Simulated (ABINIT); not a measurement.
# KBr (Pm-3m): G0W0 in ABINIT against the plane-wave cutoff, part 2 of 2

Wanted: the cheapest plane-wave cutoff that holds the gap of KBr (Pm-3m).

ABINIT 10.8.3; LDA and many-body steps on it, plane waves. Known limits of the many-body steps: not at the basis limit; no spin-orbit coupling; coarse k mesh.

So far. Step 5 (Empty states on the mesh, 2×2×2 mesh, 39 bands): On this mesh the gap is 3.473 eV. Step 6 (Screening, 2×2×2 mesh, 35 bands, screening to 106.1 eV): Local fields lower ε∞ by 15 %. On a Γ-centred mesh this coarse the value itself is usually too large, while a short band sum pulls it down.

## Step 8: Screening, 2×2×2 mesh, 35 bands, screening to 106.1 eV

This step: RPA screening on LDA, plane waves, norm-conserving pseudopotentials.

Input file run.abi:

```
acell 3*1.0 Angstrom
rprim 
  4.043499000000 0.000000000000 0.000000000000
  0.000000000000 4.043499000000 0.000000000000
  0.000000000000 0.000000000000 4.043499000000
ntypat 2
znucl 19 35
natom 2
typat 1 2
xred 
  0.000000000000 0.000000000000 0.000000000000
  0.500000000000 0.500000000000 0.500000000000
pp_dirpath "pseudos"
pseudos "K.upf, Br.upf"
ecut 26
ngkpt 2 2 2
nshiftk 1
shiftk 0 0 0
kptopt 1
chksymbreak 0
istwfk *1
occopt 1
irdwfk 1
optdriver 3
nband 35
ecuteps 3.9
inclvkb 2
awtr 1
symchi 1
indata_prefix "in"
outdata_prefix "out"
tmpdata_prefix "tmp"
```

The run is started by

```
$ OMP_NUM_THREADS=1 mpirun -n 4 abinit run.abi > log
```

Numbers of over 12 decimals in the logs are rounded to 6 here.

The log of the run:

```text
.Version 10.8.3 of ABINIT. v10.8.2 released Aug 2026.

 Symmetries : space group Pm -3 m (#221); Bravais cP (primitive cubic)
[... echo of the input left out ...]
== DATASET  1 ==================================================================
-   mpi_nproc: 4, omp_nthreads: 1 (-1 if OMP is not activated)

--- !DatasetInfo
iteration_state: {dtset: 1, }
dimensions: {natom: 2, nkpt: 4, mband: 35, nsppol: 1, nspinor: 1, nspden: 1, mpw: 2872, }
cutoff_energies: {ecut:  26.0, pawecutdg:  -1.0, }
electrons: {nelect:   1.60000000E+01, charge:   0.00000000E+00, occopt:   1.00000000E+00, tsmear:   1.00000000E-02, }

 SCREENING: Calculation of the susceptibility and dielectric matrices

 Based on a program developped by R.W. Godby, V. Olevano, G. Onida, and L. Reining.
 Incorporated in ABINIT by V. Olevano, G.-M. Rignanese, and M. Torrent.
.Using double precision arithmetic ; gwpc =  8

[... cell and pseudopotentials left out ...]
--------------------------------------------------------------------------------

 ==== K-mesh for the wavefunctions ====
 Number of points in the irreducible wedge :     4
[... list of points left out ...]
 Together with 48 symmetry operations and time-reversal symmetry
 yields     8 points in the full Brillouin Zone.

 ==== Q-mesh for the screening function ====
 Number of points in the irreducible wedge :     4
[... list of points left out ...]
 Together with 48 symmetry operations and time-reversal symmetry
 yields     8 points in the full Brillouin Zone.

 setmesh: FFT mesh size selected  =    25x   25x   25
          total number of points  =        15625

 vcoul_init : cutoff-mode = AUXILIARY_FUNCTION
 q-points for optical limit:   1
     1)      0.000010    0.000020    0.000030

- screening: taking advantage of time-reversal symmetry
- Maximum band index for partially occupied states nbvw = 8
- Remaining bands to be divided among processors   nbcw = 27
- Number of bands treated by each node ~6

 Number of electrons calculated from density =   16.0000; Expected =   16.0000
 average of density, n =  0.035863
 r_s =    1.8811
 omega_plasma =   18.2676 [eV]

 calculating chi0 at frequencies [eV] :
  1    0.000000E+00    0.000000E+00
  2    0.000000E+00    1.826759E+01

--------------------------------------------------------------------------------
  q-point number  1        q = ( 0.000000, 0.000000, 0.000000) [r.l.u.]
--------------------------------------------------------------------------------
[... chi0 elements left out ...]
 For q-point:  0.000010 0.000020 0.000030
  dielectric constant =   3.7552
  dielectric constant without local fields =   4.4103

  Average fulfillment of the sum rule on Im[epsilon] for q-point    1 :     47.43  [%]
[... wings left out ...]
  q-point number  2        q = ( 0.500000, 0.000000, 0.000000) [r.l.u.]
--------------------------------------------------------------------------------
[... chi0 elements left out ...]
  Average fulfillment of the sum rule on Im[epsilon] for q-point    2 :     62.83  [%]

 [... 2 further q-points ...]
```

Elapsed: 2.2 s, on 4 MPI ranks of Arm Neoverse V2, shared host; peak memory 0.1 GiB.

This step gave:

```yaml
eps_infinity_with_local_fields_on_this_mesh_along_the_program_s_q_direction: 3.755
the_same_without_local_fields: 4.410
plasma_frequency: 18.27 eV
plane_waves_in_the_screening_matrix: 171
```

## Step 9: 26 Ha

The self-energy is evaluated for the states that the input lists, and the levels follow from it, in one-shot runs by the linearised quasiparticle equation.

This step: G0W0 on LDA, plane waves, norm-conserving pseudopotentials.

run.abi: that of step 8 with these lines changed.

```diff
@@ -23,8 +23,17 @@
 irdwfk 1
-optdriver 3
+optdriver 4
 nband 35
+gwcalctyp 0
+ecutsigx 26
+symsigma 1
+nkptgw 2
+kptgw 
+  0.5000000000 0.5000000000 0.0000000000
+  0.0000000000 0.0000000000 0.0000000000
+bdgw 
+  6 10
+  6 11
 ecuteps 3.9
-inclvkb 2
-awtr 1
-symchi 1
+irdscr 1
+ppmodel 1
 indata_prefix "in"
```

The log of the run:

```text
.Version 10.8.3 of ABINIT. v10.8.2 released Aug 2026.

 Symmetries : space group Pm -3 m (#221); Bravais cP (primitive cubic)
[... echo of the input left out ...]
== DATASET  1 ==================================================================
-   mpi_nproc: 4, omp_nthreads: 1 (-1 if OMP is not activated)

--- !DatasetInfo
iteration_state: {dtset: 1, }
dimensions: {natom: 2, nkpt: 4, mband: 35, nsppol: 1, nspinor: 1, nspden: 1, mpw: 2872, }
cutoff_energies: {ecut:  26.0, pawecutdg:  -1.0, }
electrons: {nelect:   1.60000000E+01, charge:   0.00000000E+00, occopt:   1.00000000E+00, tsmear:   1.00000000E-02, }

 SIGMA: Calculation of the GW corrections

 Based on a program developped by R.W. Godby, V. Olevano, G. Onida, and L. Reining.
 Incorporated in ABINIT by V. Olevano, G.-M. Rignanese, and M. Torrent.
.Using double precision arithmetic ; gwpc =  8

[... cell and pseudopotentials left out ...]
--------------------------------------------------------------------------------

 ==== K-mesh for the wavefunctions ====
 Number of points in the irreducible wedge :     4
[... list of points left out ...]
 Together with 48 symmetry operations and time-reversal symmetry
 yields     8 points in the full Brillouin Zone.

 ==== Q-mesh for screening function ====
 Number of points in the irreducible wedge :     4
[... list of points left out ...]
 Together with 48 symmetry operations and time-reversal symmetry
 yields     8 points in the full Brillouin Zone.

 vcoul_init : cutoff-mode = AUXILIARY_FUNCTION
 q-points for optical limit:   1
     1)      0.000010    0.000020    0.000030
 setmesh: FFT mesh size selected  =    36x   36x   36
          total number of points  =        46656

 Number of electrons calculated from density =   16.0000; Expected =   16.0000
[...]
number of omega for Sigma on real axis              0
 max omega for Sigma on real axis  [eV]           0.00
 zcut for avoiding poles [eV]                     0.10

 EPSILON^-1 parameters (SCR file):
 dimension of the eps^-1 matrix on file            171
 dimension of the eps^-1 matrix used               171
 number of plane-waves for wavefunctions          2801
 number of bands                                    35
 number of q-points in IBZ                           4
 number of frequencies                               2
 number of real frequencies                          1
 number of imag frequencies                          1

 matrix elements of self-energy operator (all in [eV])

 Perturbative Calculation

--- !SelfEnergy_ee
iteration_state: {dtset: 1, }
kpoint     : [   0.500,    0.500,    0.000, ]
spin       : 1
KS_gap     :    4.914
QP_gap     :    7.278
Delta_QP_KS:    2.364
data: !SigmaeeData |
     Band     E0 <VxcDFT>   SigX SigC(E0)      Z dSigC/dE  Sig(E)    E-E0       E
        6  -0.485 -11.786 -15.596   2.556   0.825  -0.213 -12.820  -1.034  -1.519
        7  -0.485 -11.786 -15.596   2.556   0.825  -0.213 -12.820  -1.034  -1.519
        8   0.935 -12.877 -16.623   2.714   0.811  -0.233 -13.714  -0.837   0.098
[...]
--- !SelfEnergy_ee
iteration_state: {dtset: 1, }
kpoint     : [   0.000,    0.000,    0.000, ]
spin       : 1
KS_gap     :    3.742
QP_gap     :    6.005
Delta_QP_KS:    2.262
data: !SigmaeeData |
     Band     E0 <VxcDFT>   SigX SigC(E0)      Z dSigC/dE  Sig(E)    E-E0       E
[...]
10   6.532  -8.316  -3.356  -2.841   0.848  -0.179  -6.518   1.798   8.330
       11   6.532  -8.316  -3.356  -2.841   0.848  -0.179  -6.518   1.798   8.330

== END DATASET(S) ==============================================================
================================================================================

 -outvars: echo values of variables after computation  --------
           etotal      0.0000000000E+00
            nband          35
             nkpt           4
          spgroup         221
 [... the other variables as echoed above ...]

 Calculation completed.
```

It took 2.6 s on 4 MPI ranks; peak memory 0.11 GiB; 10 s of CPU time.

This step gave:

* G0W0 gap on the points computed: 5.701 eV
* starting gap on the mesh: 3.474 eV
* k of the valence top: 0.5, 0.5, 0
* k of the conduction bottom: 0, 0, 0
* Z at the valence top: 0.811
* Z at the conduction bottom: 0.848
* least direct G0W0 gap on the computed points: 6.005 eV

The gap on the mesh goes from 3.47 eV to 5.70 eV, a correction of +2.23 eV.

## Step 10: Screening, 2×2×2 mesh, 35 bands, screening to 106.1 eV

This step: RPA screening on LDA, plane waves, norm-conserving pseudopotentials.

run.abi: that of step 9 with these lines changed.

```diff
@@ -14,3 +14,3 @@
 pseudos "K.upf, Br.upf"
-ecut 26
+ecut 32
 ngkpt 2 2 2
@@ -23,17 +23,8 @@
 irdwfk 1
-optdriver 4
+optdriver 3
 nband 35
-gwcalctyp 0
-ecutsigx 26
-symsigma 1
-nkptgw 2
-kptgw 
-  0.5000000000 0.5000000000 0.0000000000
-  0.0000000000 0.0000000000 0.0000000000
-bdgw 
-  6 10
-  6 11
 ecuteps 3.9
-irdscr 1
-ppmodel 1
+inclvkb 2
+awtr 1
+symchi 1
 indata_prefix "in"
```

The log of the run:

```text
.Version 10.8.3 of ABINIT. v10.8.2 released Aug 2026.

 Symmetries : space group Pm -3 m (#221); Bravais cP (primitive cubic)
[... echo of the input left out ...]
== DATASET  1 ==================================================================
-   mpi_nproc: 4, omp_nthreads: 1 (-1 if OMP is not activated)

--- !DatasetInfo
iteration_state: {dtset: 1, }
dimensions: {natom: 2, nkpt: 4, mband: 35, nsppol: 1, nspinor: 1, nspden: 1, mpw: 3900, }
cutoff_energies: {ecut:  32.0, pawecutdg:  -1.0, }
[...]
--------------------------------------------------------------------------------
[... chi0 elements left out ...]
 For q-point:  0.000010 0.000020 0.000030
  dielectric constant =   3.7564
  dielectric constant without local fields =   4.4117

  Average fulfillment of the sum rule on Im[epsilon] for q-point    1 :     47.39  [%]
[... wings left out ...]
  q-point number  2        q = ( 0.500000, 0.000000, 0.000000) [r.l.u.]
--------------------------------------------------------------------------------
[... chi0 elements left out ...]
  Average fulfillment of the sum rule on Im[epsilon] for q-point    2 :     62.77  [%]

 [... 2 further q-points ...]
```

The job ended after 2.5 s (4 MPI ranks; peak memory 0.11 GiB; 9.4 s of CPU time).

This step gave:

| Property | Result |
| --- | --- |
| ε∞ with local fields, on this mesh, along the program's q direction | 3.756 |
| the same without local fields | 4.412 |
| plasma frequency | 18.27 eV |
| plane waves in the screening matrix | 171 |

## Step 11: 32 Ha

This step: G0W0 on LDA, plane waves, norm-conserving pseudopotentials.

run.abi: that of step 10 with these lines changed.

```diff
@@ -23,8 +23,17 @@
 irdwfk 1
-optdriver 3
+optdriver 4
 nband 35
+gwcalctyp 0
+ecutsigx 32
+symsigma 1
+nkptgw 2
+kptgw 
+  0.5000000000 0.5000000000 0.0000000000
+  0.0000000000 0.0000000000 0.0000000000
+bdgw 
+  6 10
+  6 11
 ecuteps 3.9
-inclvkb 2
-awtr 1
-symchi 1
+irdscr 1
+ppmodel 1
 indata_prefix "in"
```

The log of the run:

```text
.Version 10.8.3 of ABINIT. v10.8.2 released Aug 2026.

 Symmetries : space group Pm -3 m (#221); Bravais cP (primitive cubic)
[... echo of the input left out ...]
== DATASET  1 ==================================================================
-   mpi_nproc: 4, omp_nthreads: 1 (-1 if OMP is not activated)

--- !DatasetInfo
iteration_state: {dtset: 1, }
dimensions: {natom: 2, nkpt: 4, mband: 35, nsppol: 1, nspinor: 1, nspden: 1, mpw: 3900, }
cutoff_energies: {ecut:  32.0, pawecutdg:  -1.0, }
[...]
Band     E0 <VxcDFT>   SigX SigC(E0)      Z dSigC/dE  Sig(E)    E-E0       E
[...]
10   6.528  -8.328  -3.363  -2.842   0.848  -0.179  -6.527   1.802   8.329
       11   6.528  -8.328  -3.363  -2.842   0.848  -0.179  -6.527   1.802   8.329

== END DATASET(S) ==============================================================
================================================================================

 -outvars: echo values of variables after computation  --------
           etotal      0.0000000000E+00
            nband          35
             nkpt           4
          spgroup         221
 [... the other variables as echoed above ...]

 Calculation completed.
```

Run time: 2.7 s. Hardware: 4 MPI ranks; peak memory 0.13 GiB; 11 s of CPU time.

Numbers from this step:

* G0W0 gap on the points computed: 5.699 eV
* starting gap on the mesh: 3.473 eV
* k of the valence top: 0.5, 0.5, 0
* k of the conduction bottom: 0, 0, 0
* least direct G0W0 gap on the computed points: 6.003 eV

Against the run before, the gap moves by −0.002 eV.

## Step 12: Screening, 2×2×2 mesh, 35 bands, screening to 106.1 eV

This step: RPA screening on LDA, plane waves, norm-conserving pseudopotentials.

run.abi: that of step 11 with these lines changed.

```diff
@@ -14,3 +14,3 @@
 pseudos "K.upf, Br.upf"
-ecut 32
+ecut 40
 ngkpt 2 2 2
@@ -23,17 +23,8 @@
 irdwfk 1
-optdriver 4
+optdriver 3
 nband 35
-gwcalctyp 0
-ecutsigx 32
-symsigma 1
-nkptgw 2
-kptgw 
-  0.5000000000 0.5000000000 0.0000000000
-  0.0000000000 0.0000000000 0.0000000000
-bdgw 
-  6 10
-  6 11
 ecuteps 3.9
-irdscr 1
-ppmodel 1
+inclvkb 2
+awtr 1
+symchi 1
 indata_prefix "in"
```

The log of the run:

```text
.Version 10.8.3 of ABINIT. v10.8.2 released Aug 2026.

 Symmetries : space group Pm -3 m (#221); Bravais cP (primitive cubic)
[... echo of the input left out ...]
== DATASET  1 ==================================================================
-   mpi_nproc: 4, omp_nthreads: 1 (-1 if OMP is not activated)

--- !DatasetInfo
iteration_state: {dtset: 1, }
dimensions: {natom: 2, nkpt: 4, mband: 35, nsppol: 1, nspinor: 1, nspden: 1, mpw: 5449, }
cutoff_energies: {ecut:  40.0, pawecutdg:  -1.0, }
[...]
--------------------------------------------------------------------------------
[... chi0 elements left out ...]
 For q-point:  0.000010 0.000020 0.000030
  dielectric constant =   3.7564
  dielectric constant without local fields =   4.4117

  Average fulfillment of the sum rule on Im[epsilon] for q-point    1 :     47.39  [%]
[... wings left out ...]
  q-point number  2        q = ( 0.500000, 0.000000, 0.000000) [r.l.u.]
--------------------------------------------------------------------------------
[... chi0 elements left out ...]
  Average fulfillment of the sum rule on Im[epsilon] for q-point    2 :     62.77  [%]

 [... 2 further q-points ...]
```

The job ended after 2.8 s (4 MPI ranks; peak memory 0.12 GiB).

This step gave:

```
ε∞ with local fields, on this mesh, along the program's q direction : 3.756
the same without local fields                                       : 4.412
plasma frequency                                                    : 18.27 eV
plane waves in the screening matrix                                 : 171
```

## Step 13: 40 Ha

This step: G0W0 on LDA, plane waves, norm-conserving pseudopotentials.

run.abi: that of step 12 with these lines changed.

```diff
@@ -23,8 +23,17 @@
 irdwfk 1
-optdriver 3
+optdriver 4
 nband 35
+gwcalctyp 0
+ecutsigx 40
+symsigma 1
+nkptgw 2
+kptgw 
+  0.5000000000 0.5000000000 0.0000000000
+  0.0000000000 0.0000000000 0.0000000000
+bdgw 
+  6 10
+  6 11
 ecuteps 3.9
-inclvkb 2
-awtr 1
-symchi 1
+irdscr 1
+ppmodel 1
 indata_prefix "in"
```

The log of the run:

```text
.Version 10.8.3 of ABINIT. v10.8.2 released Aug 2026.

 Symmetries : space group Pm -3 m (#221); Bravais cP (primitive cubic)
[... echo of the input left out ...]
== DATASET  1 ==================================================================
-   mpi_nproc: 4, omp_nthreads: 1 (-1 if OMP is not activated)

--- !DatasetInfo
iteration_state: {dtset: 1, }
dimensions: {natom: 2, nkpt: 4, mband: 35, nsppol: 1, nspinor: 1, nspden: 1, mpw: 5449, }
cutoff_energies: {ecut:  40.0, pawecutdg:  -1.0, }
[...]
Band     E0 <VxcDFT>   SigX SigC(E0)      Z dSigC/dE  Sig(E)    E-E0       E
[...]
10   6.527  -8.328  -3.363  -2.842   0.848  -0.179  -6.527   1.802   8.329
       11   6.527  -8.328  -3.363  -2.842   0.848  -0.179  -6.527   1.802   8.329

== END DATASET(S) ==============================================================
================================================================================

 -outvars: echo values of variables after computation  --------
           etotal      0.0000000000E+00
            nband          35
             nkpt           4
          spgroup         221
 [... the other variables as echoed above ...]

 Calculation completed.
```

Elapsed: 3 s, on 4 MPI ranks; peak memory 0.33 GiB.

This step gave:

```
G0W0 gap on the points computed              : 5.699 eV
starting gap on the mesh                     : 3.473 eV
k of the valence top                         : 0.5, 0.5, 0
k of the conduction bottom                   : 0, 0, 0
least direct G0W0 gap on the computed points : 6.003 eV
```

Against the run before, the gap moves by +0.000 eV.

## Step 14: The runs together

Times are wall times on 4 MPI ranks of Arm Neoverse V2, shared host, good to a factor of about two. A run's time includes the screening step that it read.

```csv
run,mesh,bands,screening cutoff (eV),DFT gap (eV),gap on the mesh (eV),direct (eV),ε∞ used,time
19 Ha,2×2×2,35,106.1,3.488,5.732,6.036,3.74,4.7 s
26 Ha,2×2×2,35,106.1,3.474,5.701,6.005,3.76,4.8 s
32 Ha,2×2×2,35,106.1,3.473,5.699,6.003,3.76,5.2 s
40 Ha,2×2×2,35,106.1,3.473,5.699,6.003,3.76,5.8 s
```

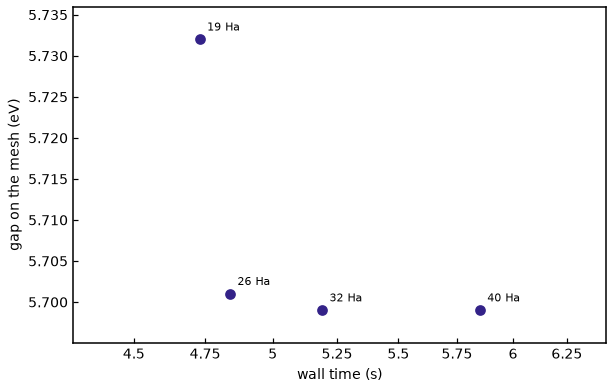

Result against wall time.

## Step 15: Outcome

```json
{"19 Ha": "5.732 eV", "26 Ha": "5.701 eV", "32 Ha": "5.699 eV", "40 Ha": "5.699 eV", "known limits": "not at the basis limit; no spin-orbit coupling; coarse k mesh"}
```

What this shows: The setting moved: plane-wave cutoff. From 19 Ha to 40 Ha the gap moves by −0.03 eV. It holds to 0.03 eV from 26 Ha on. Bands and screening cutoff are coupled, so a series along one setting does not show full convergence. Bands and cutoff are finite, so the gap is not at the basis limit. The miss can reach some tenths of an eV and take either sign; the mesh is an error of its own. In the G0W0 runs levels were corrected at 2 k points alone, so a gap called «on the mesh» is the least over those, and an edge elsewhere would be missed. The 2×2×2 mesh is coarse for this cell, which bears on the long-range parts of exchange and screening. The many-body steps are scalar-relativistic: spin-orbit coupling is not in them.

[Paths, hosts, dates, memory and timing lines, banners, echoed tables and standing remarks are left out of the program output.]

[Logs are printed without paths, hosts, clocks, repeated set-up lines and the standing remarks that a program may print on its own settings, such as how far it seeks lower states.]

[Runs of the session that timed out or met a known fault of the program may be left out.]

[Hosts, paths, dates, database ids (printed as entryN), source tags and the programs' standing remarks are cut or masked in the printed files.]

[G0W0 gaps are taken among the corrected bands and points alone; a level outside them can change the order at an edge.]

[Where the unnamed code stands beside ABINIT at settings called matched, ABINIT's density can come from a denser mesh and the files from another edition; pairs whose starting gaps differed by over 0.03 eV were left out, so agreement reads better than it is.]
